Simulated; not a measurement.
# Infrared spectrum of Cs₂Se from first principles

Cs₂Se, cubic, space group Fm3̄m (No. 225), a = 8.125 Å. The modes were computed with LDA by linear response (a plane-wave cutoff of 420 eV and 6 × 6 × 6 k-points), at the computed lattice constants. Each line is drawn with a width of 4 cm⁻¹, chosen for the plot; the lines are those of transverse modes, and the longitudinal ones of polar modes lie higher.

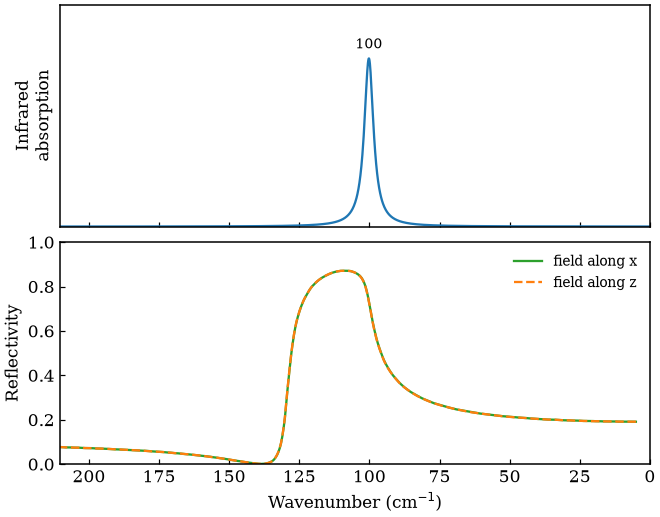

Of the 9 modes at the zone centre three are acoustic. The other 6 lie at two frequencies. Only the mode at 100.2 cm⁻¹ shows in the infrared spectrum. The vibrations raise the dielectric constant from 3.88 (electrons alone) to 6.50. By the Lyddane–Sachs–Teller relation the longitudinal partner of the single infrared mode then lies at 130 cm⁻¹. With the field along x more than 80 % of the light is reflected from about 100 to 120 cm⁻¹: the reststrahlen band. The reflectivity treats each mode as an oscillator whose damping is assumed to be 2 % of its frequency.

Whether Cs₂Se takes this structure at room conditions isn't tested here.

The run (DFPT phonons, LDA, Cs2Se, 3 atoms, k-mesh 6×6×6, cutoff 420 eV) took 1.8 min on 2 threads of Arm Neoverse V1, shared host.
